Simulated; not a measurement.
# Which axis? Three views of RbNiCl₃

RbNiCl₃ in the hexagonal space group P6₃/mmc, a = 7.112 Å and c = 5.942 Å. Cell and atoms were relaxed with PBE.

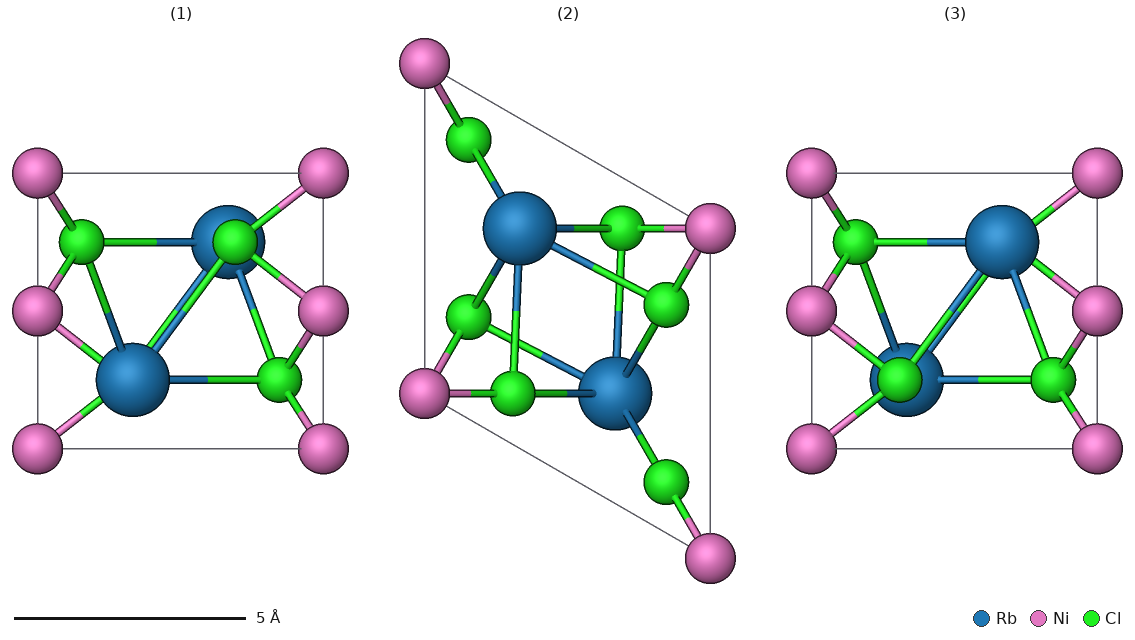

**Which panel looks down c?** Panel (2). Down c the outline of a hexagonal cell is a rhombus with angles of 60° and 120°, 7.11 Å on a side. The other two show rectangles of 6.16 by 5.94 Å, since a and b make an angle of 120° and so one of them is seen foreshortened.

Atoms that lie behind one another merge in such a view: the 20 balls drawn show at 12 places down a, 12 places down b and 12 places down c.

The run (cell relaxation, PBE, spin-polarised, RbNiCl3, 10 atoms, k-mesh 3×3×4, cutoff 420 eV) took 37 s on 4 threads of Arm Neoverse V2, shared host.
